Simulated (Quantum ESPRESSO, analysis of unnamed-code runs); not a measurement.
# LiCl (Fm-3m):V_Cl, the line between charges +1/0 (Quantum ESPRESSO)

How strongly does a change of charge (+1/0) at V_Cl couple to the lattice of LiCl (Fm-3m)? Model: a cell of 32 host atoms with 1 Cl taken out.

Main program and level: Quantum ESPRESSO 7.5; Quantum ESPRESSO plane-wave DFT, PBE, GBRV 1.5 PBE potentials; two charge states of a defect supercell and the line between their minima.

## Step 1: Set-up

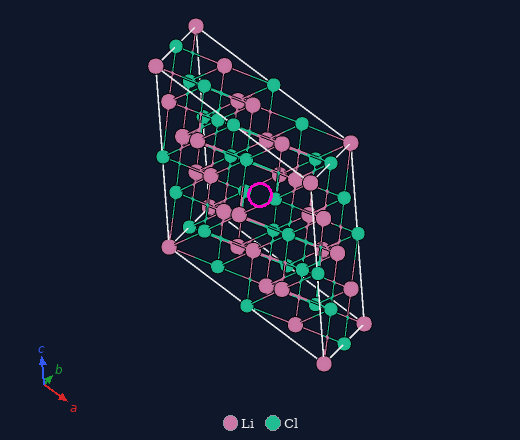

The cell as given, slightly off an axis (lithium pink, chlorine teal). A ring marks the centre wherever it is empty. Some periodic images of atoms are drawn too.

The cell holds 31 atoms: 16 Li and 15 Cl. Its edges and angles: a = 8.917 Å, b = 8.917 Å, c = 8.917 Å, α = 109.5°, β = 109.5°, γ = 109.5°. It derives from LiCl. Nearest the centre at fractional (0.500, 0.500, 0.500): Li12 at 2.56 Å, Li15 at 2.58 Å, Li16 at 2.58 Å, Li6 at 2.58 Å, Li10 at 2.58 Å, Li7 at 2.59 Å, Cl27 at 3.62 Å, Cl24 at 3.63 Å. The cell carries charge +1.

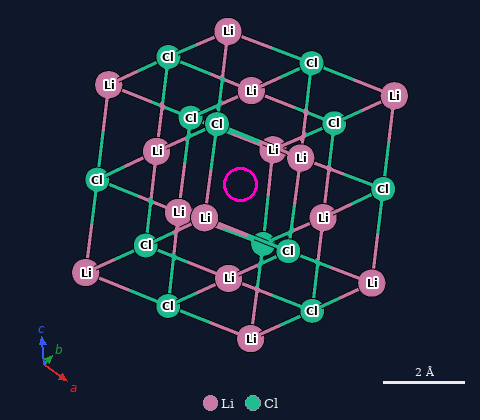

The atoms within 5 Å of the centre. A ring marks the centre wherever it is empty.

The host's cell was relaxed beforehand at this level; the supercell's shortest repeat is 8.9 Å, and it is sampled at the zone centre.

## Step 2: Relaxation at charge +1

Each charge is relaxed from slightly displaced atoms, without symmetry and at a held total moment; a net charge is offset by a uniform background.

Input file pw.in:

```
&CONTROL
  calculation = 'relax'
  prefix = 'pwscf'
  outdir = './tmp'
  pseudo_dir = './pseudo'
  tprnfor = .true.
  disk_io = 'low'
  nstep = 90
  forc_conv_thr = 0.00047
  etot_conv_thr = 0.0001
/
&SYSTEM
  ibrav = 0
  nat = 31
  ntyp = 2
  ecutwfc = 45
  ecutrho = 360
  nbnd = 84
  occupations = 'smearing'
  smearing = 'fd'
  degauss = 0.00073499
  tot_charge = 1
  nosym = .true.
/
&ELECTRONS
  conv_thr = 3d-08
  electron_maxstep = 100
  mixing_beta = 0.5
/
&IONS
  ion_dynamics = 'bfgs'
/
ATOMIC_SPECIES
Li     6.9400 li_pbe_v1.4.uspp.F.UPF
Cl    35.4500 cl_pbe_v1.4.uspp.F.UPF
CELL_PARAMETERS angstrom
  -5.1480326619    5.1480326619    5.1480326619
   5.1480326619   -5.1480326619    5.1480326619
   5.1480326619    5.1480326619   -5.1480326619
ATOMIC_POSITIONS crystal
Li     0.0000358501   -0.0003975903    0.0004370247
Li    -0.0021070923    0.2472578286    0.7480401310
Li     0.0012354361    0.4993705417    0.5020401369
Li     0.0012335718    0.7496159874    0.2498096853
Li     0.2486018156    0.0001109585    0.7487980062
Li     0.2473749725    0.2503462790    0.4990546223
Li     0.2454381514    0.4945470075    0.2453514857
Li     0.2485486949    0.7500526996   -0.0021889978
Li     0.4960610817   -0.0034382192    0.4999560320
Li     0.5000944167    0.2493802721    0.2491445365
Li     0.4978784046    0.4963452230   -0.0029252277
Li     0.5003691176    0.7476451608    0.7503672200
Li     0.7504382103   -0.0008976081    0.2512410588
Li     0.7502538532    0.2499301867   -0.0000018033
Li     0.7520905515    0.5001948816    0.7483261825
Li     0.7514258894    0.7479198986    0.4989980221
Cl     0.0040248525    0.0001759740    0.5019798041
Cl     0.0009487204    0.2490929555    0.2483613556
Cl     0.0008980027    0.4996280626    0.0007198791
Cl     0.0011113862    0.7499877409    0.7530678275
Cl     0.2495104356    0.0004813592    0.2496209684
Cl     0.2488702030    0.2479845837   -0.0025735503
Cl     0.2497402321    0.4993811754    0.7529778160
Cl     0.2480397613    0.7459396205    0.4997847640
Cl     0.5016895698    0.0011565269   -0.0008165111
Cl     0.4989863274    0.2504674038    0.7505276634
Cl     0.5015960045    0.7490119230    0.2518550786
Cl     0.7503377290   -0.0006183685    0.7500712535
Cl     0.7483601669    0.2496957978    0.4980895352
Cl     0.7526503566    0.5003052243    0.2510526544
Cl     0.7504785976    0.7494696812    0.0009385684
K_POINTS gamma
```

Run with:

```console
OMP_NUM_THREADS=1 mpirun -n 4 pw.x -in pw.in > pw.out
```

The log of the run:

```text
[shortened: banners, details of potentials and solvers, and blank lines are left out]
     gamma-point specific algorithms are used
     bravais-lattice index     =            0
     lattice parameter (alat)  =      16.8500  a.u.
     unit-cell volume          =    3682.8198 (a.u.)^3
     number of atoms/cell      =           31
     number of atomic types    =            2
     number of electrons       =       152.00
     number of Kohn-Sham states=           84
     kinetic-energy cutoff     =      45.0000  Ry
     charge density cutoff     =     360.0000  Ry
     scf convergence threshold =      3.0E-08
     mixing beta               =       0.5000
     number of iterations used =            8  plain     mixing
     energy convergence thresh.=      1.0E-04
     force convergence thresh. =      4.7E-04
     Exchange-correlation=  SLA  PW   PBX  PBC
                           (   1   4   3   4   0   0   0)
     nstep                     =           90
     crystal axes: (cart. coord. in units of alat)
               a(1) = (  -0.577350   0.577350   0.577350 )
               a(2) = (   0.577350  -0.577350   0.577350 )
               a(3) = (   0.577350   0.577350  -0.577350 )
     PseudoPot. # 1 for Li read from file:
     li_pbe_v1.4.uspp.F.UPF
     Pseudo is Ultrasoft, Zval =  3.0
     PseudoPot. # 2 for Cl read from file:
     cl_pbe_v1.4.uspp.F.UPF
     Pseudo is Ultrasoft + core correction, Zval =  7.0
[...]
atomic species   valence    mass     pseudopotential
     Li                3.00     6.94000     Li( 1.00)
     Cl                7.00    35.45000     Cl( 1.00)
     No symmetry found
     site n.     atom                  positions (alat units)
         1        Li     tau(   1) = (   0.0000021   0.0005026  -0.0004612  )
         2        Li     tau(   2) = (   0.5758521   0.2879103  -0.2903433  )
         3        Li     tau(   3) = (   0.5774514   0.0022546  -0.0008280  )
         4        Li     tau(   4) = (   0.5763065  -0.2878511   0.2892755  )
[...]
number of k points=     1  Fermi-Dirac smearing, width (Ry)=  0.0007
                       cart. coord. in units 2pi/alat
        k(    1) = (   0.0000000   0.0000000   0.0000000), wk =   2.0000000
     Dense  grid:   212414 G-vectors     FFT dimensions: ( 108, 108, 108)
     Smooth grid:    75099 G-vectors     FFT dimensions: (  72,  72,  72)
     starting charge     145.7880, renormalised to     152.0000
     Self-consistent Calculation
     iteration #  1     ecut=    45.00 Ry     beta= 0.50
     total energy              =    -735.25225047 Ry
     estimated scf accuracy    <       0.25663384 Ry
     iteration #  2     ecut=    45.00 Ry     beta= 0.50
     total energy              =    -735.23515702 Ry
     estimated scf accuracy    <       0.05213739 Ry
     iteration #  3     ecut=    45.00 Ry     beta= 0.50
     total energy              =    -735.24596163 Ry
     estimated scf accuracy    <       0.00045611 Ry
[...]
c_bands:  3 eigenvalues not converged
[...]
c_bands:  1 eigenvalues not converged
[...]
estimated scf accuracy    <       0.00001832 Ry
     iteration #  6     ecut=    45.00 Ry     beta= 0.50
     total energy              =    -735.24763546 Ry
     estimated scf accuracy    <       0.00000235 Ry
     iteration #  7     ecut=    45.00 Ry     beta= 0.50
     total energy              =    -735.24763677 Ry
     estimated scf accuracy    <       0.00000055 Ry
     iteration #  8     ecut=    45.00 Ry     beta= 0.50
     End of self-consistent calculation
          k = 0.0000 0.0000 0.0000 (  9375 PWs)   bands (ev):
   -42.6240 -42.6191 -42.6088 -42.6078 -42.6001 -42.5573 -42.0703 -42.0568
   -42.0492 -42.0263 -42.0239 -42.0213 -42.0182 -42.0060 -41.9969 -41.9957
   -11.9593 -11.5152 -11.4988 -11.4915 -11.4817 -11.4759 -11.4667 -11.4604
   -11.4545 -11.4365 -11.2830 -11.2469 -11.2399 -11.2381 -11.1120  -1.3966
[...]
the Fermi energy is     2.8572 ev
!    total energy              =    -735.24763695 Ry
     estimated scf accuracy    <       0.00000002 Ry
     smearing contrib. (-TS)   =       0.00000000 Ry
     internal energy E=F+TS    =    -735.24763695 Ry
     The total energy is F=E-TS. E is the sum of the following terms:
     one-electron contribution =    -200.12727183 Ry
     hartree contribution      =     132.43314049 Ry
     xc contribution           =    -196.78097128 Ry
     ewald contribution        =    -470.77253433 Ry
     convergence has been achieved in   8 iterations
     Forces acting on atoms (cartesian axes, Ry/au):
     atom    1 type  1   force =    -0.00008664   -0.00026014   -0.00026233
     atom    2 type  1   force =     0.00049768    0.00045411   -0.00009268
     atom    3 type  1   force =    -0.00020091   -0.00089008    0.00016141
     atom    4 type  1   force =    -0.00021607   -0.00017179   -0.00045646
[...]
Total force =     0.093808     Total SCF correction =     0.000130
     BFGS Geometry Optimization
     Energy error            =      8.8E-03 Ry
     Gradient error          =      3.1E-02 Ry/Bohr
     number of scf cycles    =   1
     number of bfgs steps    =   0
     energy             new  =    -735.2476369515 Ry
     new trust radius        =       0.0311275769 bohr
     new conv_thr            =       0.0000000300 Ry
ATOMIC_POSITIONS (crystal)
Li               0.0000089972       -0.0004155261        0.0004192016
Li              -0.0020885165        0.2472786439        0.7480890491
Li               0.0011979857        0.4993685118        0.5019840647
Li               0.0012012822        0.7495814216        0.2497897509
[...]
Self-consistent Calculation
[...]
k = 0.0000 0.0000 0.0000 (  9375 PWs)   bands (ev):
[...]
the Fermi energy is     2.9190 ev
!    total energy              =    -735.30091572 Ry
[...]
convergence has been achieved in   4 iterations
     Forces acting on atoms (cartesian axes, Ry/au):
[...]
Total force =     0.001263     Total SCF correction =     0.000016
[...]
number of scf cycles    =  15
     number of bfgs steps    =  14
     energy             old  =    -735.3009133153 Ry
     energy             new  =    -735.3009157158 Ry
     CASE: energy            _new < energy            _old
     new trust radius        =       0.0013535284 bohr
[...]
ATOMIC_POSITIONS (crystal)
[...]
Self-consistent Calculation
[...]
k = 0.0000 0.0000 0.0000 (  9375 PWs)   bands (ev):
[...]
the Fermi energy is     2.9184 ev
!    total energy              =    -735.30091936 Ry
[...]
convergence has been achieved in   4 iterations
     Forces acting on atoms (cartesian axes, Ry/au):
[...]
Total force =     0.001185     Total SCF correction =     0.000019
[...]
number of scf cycles    =  16
     number of bfgs steps    =  15
     energy             old  =    -735.3009157158 Ry
     energy             new  =    -735.3009193569 Ry
     CASE: energy            _new < energy            _old
     new trust radius        =       0.0020302926 bohr
[...]
ATOMIC_POSITIONS (crystal)
[...]
Self-consistent Calculation
     iteration #  1     ecut=    45.00 Ry     beta= 0.50
     total energy              =    -735.30092431 Ry
     estimated scf accuracy    <       0.00000027 Ry
     iteration #  2     ecut=    45.00 Ry     beta= 0.50
     total energy              =    -735.30092442 Ry
     estimated scf accuracy    <       0.00000002 Ry
     iteration #  3     ecut=    45.00 Ry     beta= 0.50
     total energy              =    -735.30092444 Ry
     estimated scf accuracy    <          4.7E-09 Ry
     iteration #  4     ecut=    45.00 Ry     beta= 0.50
     total energy              =    -735.30092445 Ry
     estimated scf accuracy    <          6.8E-10 Ry
     iteration #  5     ecut=    45.00 Ry     beta= 0.50
     End of self-consistent calculation
          k = 0.0000 0.0000 0.0000 (  9375 PWs)   bands (ev):
   -42.3077 -42.3063 -42.3058 -42.3053 -42.3051 -42.3044 -42.2325 -42.2316
   -42.2311 -42.2307 -42.2305 -42.2279 -42.0310 -42.0297 -42.0296 -42.0295
   -12.0934 -11.8371 -11.8357 -11.5410 -11.4821 -11.4818 -11.4814 -11.4554
   -11.4550 -11.4546 -11.4291 -11.4272 -11.4270 -11.2208 -11.2204  -1.5287
[...]
the Fermi energy is     2.9174 ev
!    total energy              =    -735.30092445 Ry
     estimated scf accuracy    <          5.8E-11 Ry
     smearing contrib. (-TS)   =       0.00000000 Ry
     internal energy E=F+TS    =    -735.30092445 Ry
     The total energy is F=E-TS. E is the sum of the following terms:
     one-electron contribution =    -204.08702442 Ry
     hartree contribution      =     134.07957368 Ry
     xc contribution           =    -196.87153549 Ry
     ewald contribution        =    -468.42193821 Ry
     convergence has been achieved in   5 iterations
     Forces acting on atoms (cartesian axes, Ry/au):
     atom    1 type  1   force =    -0.00004964    0.00004100    0.00007797
     atom    2 type  1   force =     0.00008145    0.00015308    0.00020178
     atom    3 type  1   force =    -0.00012363   -0.00014880    0.00008596
     atom    4 type  1   force =     0.00007547   -0.00001989   -0.00008217
[...]
Total force =     0.001084     Total SCF correction =     0.000022
     Energy error            =      5.1E-06 Ry
     Gradient error          =      4.4E-04 Ry/Bohr
     bfgs converged in  17 scf cycles and  16 bfgs steps
     (criteria: energy <  1.0E-04 Ry, force <  4.7E-04 Ry/Bohr)
     End of BFGS Geometry Optimization
     Final energy             =    -735.3009244452 Ry
Begin final coordinates
ATOMIC_POSITIONS (crystal)
Li              -0.0004013001       -0.0009257907        0.0000344718
Li              -0.0016656383        0.2480017880        0.7489120737
Li               0.0001675522        0.4990901526        0.5005299658
Li               0.0004821685        0.7491232361        0.2496784197
[...]
End final coordinates
   JOB DONE.
```

Wall time 3.2 min (4 MPI ranks of Arm Neoverse V1, shared host); peak memory 1 GiB.

The steps of the relaxation:

```tsv
step	energy less that of the first step (eV)
0	0.0000
1	-0.1146
2	-0.2270
3	-0.3704
4	-0.5341
5	-0.6733
6	-0.7013
7	-0.7042
8	-0.7079
9	-0.7137
10	-0.7203
11	-0.7247
12	-0.7248
13	-0.7249
14	-0.7249
15	-0.7249
16	-0.7250
```

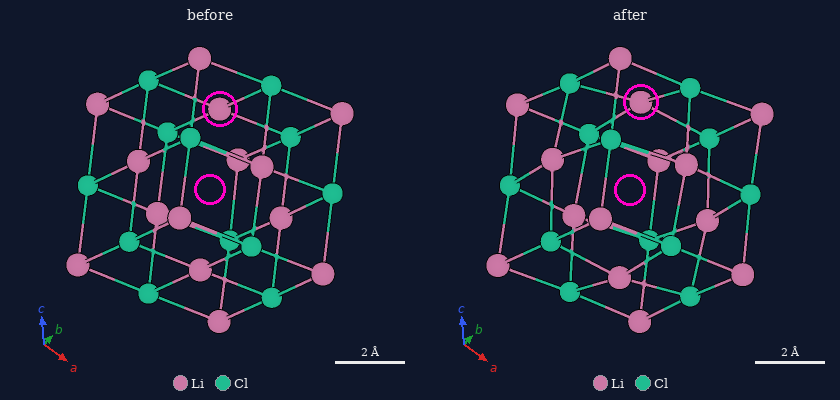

Before and after: the atoms that start within 5 Å of the centre. Li12, which moves most, is ringed if it is among them. A ring with no atom in it marks the empty centre.

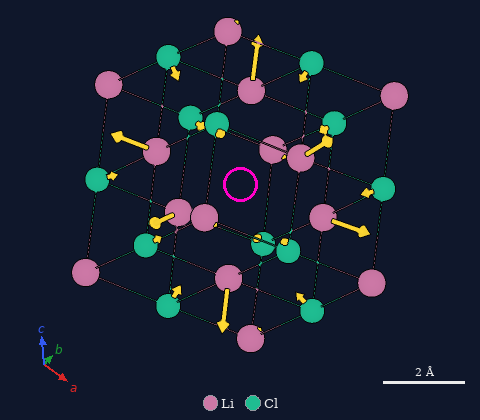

Displacements in the relaxation near the centre, exaggerated; the longest in the cell stands for 0.24 Å. A ring marks the centre wherever it is empty.

The atoms that moved most (Å):

```tsv
atom	dx	dy	dz	length
Li12	0.241	-0.007	0.007	0.242
Li15	0.009	0.235	-0.019	0.236
Li10	-0.233	0.004	-0.002	0.233
Li16	0.012	-0.010	0.230	0.231
Li6	-0.010	0.017	-0.229	0.230
Li7	0.014	-0.213	0.020	0.215
Cl23	-0.057	-0.013	0.056	0.081
Cl22	0.052	0.055	-0.001	0.076
```

The relaxed structure:

```
CELL_PARAMETERS angstrom
-5.14803 5.14803 5.14803
5.14803 -5.14803 5.14803
5.14803 5.14803 -5.14803
ATOMIC_POSITIONS crystal
Li 0.99960 0.99907 0.00003
Li 0.99833 0.24800 0.74891
Li 0.00017 0.49909 0.50053
Li 0.00048 0.74912 0.24968
Li 0.25018 0.99973 0.74964
Li 0.22674 0.22711 0.49972
Li 0.22666 0.49788 0.22602
Li 0.25000 0.74997 0.99977
Li 0.49839 0.99771 0.49970
Li 0.50025 0.22655 0.22684
Li 0.49955 0.49861 0.99946
Li 0.50038 0.77177 0.77315
Li 0.74921 0.99832 0.24995
Li 0.74977 0.24950 0.99948
Li 0.77312 0.49921 0.77204
Li 0.77284 0.77147 0.49924
Cl 0.00017 0.99914 0.49981
Cl 0.00869 0.25335 0.25416
Cl 0.99978 0.49912 0.99974
Cl 0.99173 0.74524 0.74587
Cl 0.25426 0.00736 0.25399
Cl 0.25420 0.25302 0.00790
Cl 0.25390 0.49934 0.74618
Cl 0.25424 0.74462 0.49999
Cl 0.50028 0.99940 0.99977
Cl 0.49985 0.25359 0.74531
Cl 0.49991 0.74464 0.25419
Cl 0.74595 0.99096 0.74576
Cl 0.74576 0.25316 0.49965
Cl 0.74608 0.49913 0.25402
Cl 0.74571 0.74497 0.99161
```

Levels next to the filling edge at the end (bands from 1, the run's own zero):

```tsv
spin	band	energy (eV)	filled by count
both	72	1.107	yes
both	73	1.107	yes
both	74	1.202	yes
both	75	1.203	yes
both	76	1.204	yes
both	77	6.595	no
both	78	8.294	no
both	79	9.157	no
both	80	9.157	no
both	81	9.183	no
```

From the first step to the last the energy fell by 0.725 eV, and the largest move was 0.24 Å (Li12).

(Continued in part 2 of 2.)

[Logs are printed without paths, hosts, clocks, repeated set-up lines and the standing remarks that a program may print on its own settings, such as how far it seeks lower states.]

[Hosts, paths, dates, database ids (printed as entryN), source tags and the programs' standing remarks are cut or masked in the printed files.]
